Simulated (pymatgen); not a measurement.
# Rb₂O: X-ray and neutron lines compared

Rb₂O, monoclinic, space group P2₁/c (No. 14), with a = 4.371 Å, b = 6.519 Å, c = 7.728 Å and β = 122.5° (computed by DFT). Both patterns were computed from this one structure by kinematic theory, for Cu Kα radiation (1.5418 Å) and neutrons of 1.909 Å (nuclear scattering alone). The axis d doesn’t depend on the wavelength, so lines of the same planes stand at the same place.

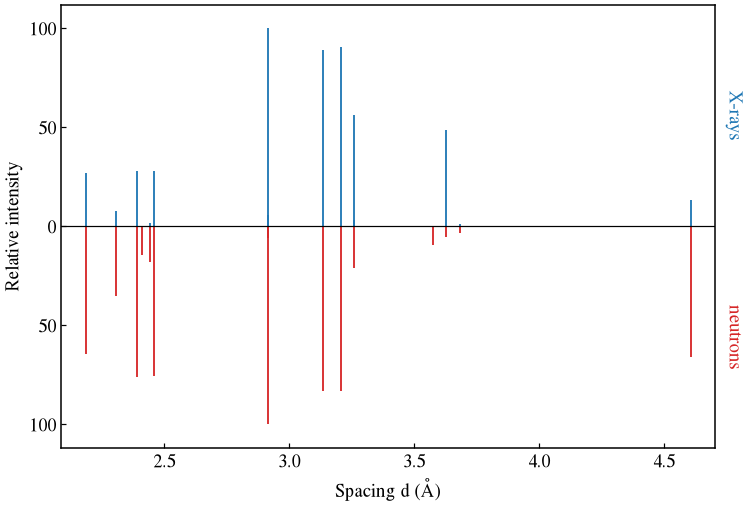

(021), at d = 2.915 Å, is the strongest line with both in the range shown. (011) goes from 13 % with X-rays to 66 % with neutrons. (111̄) goes from 49 % with X-rays to 6 % with neutrons. X-rays scatter from electrons, so Rb with 37 of them outweighs O with 8, and the atoms' scattering falls off towards small d. Neutrons scatter from nuclei, without such a fall-off, and with scattering lengths that have nothing to do with the number of electrons: 7.1 fm for Rb and 5.8 fm for O. The X-ray pattern was computed with B factors of 1.1 to 1.6 Å², the neutron pattern with the atoms at rest. Both patterns are scaled to their strongest line in the range shown; lines under about 2 % are missing. This is not the usual form of Rb₂O, which has the space group Fm3̄m.

Measured cost of the runs behind these results (pymatgen, Rb2O), all on 1 thread of Arm Neoverse V2, shared host:

| run | wall time |
| --- | --- |
| X-ray powder pattern | 1.3 s |
| neutron powder pattern | 1.5 s |
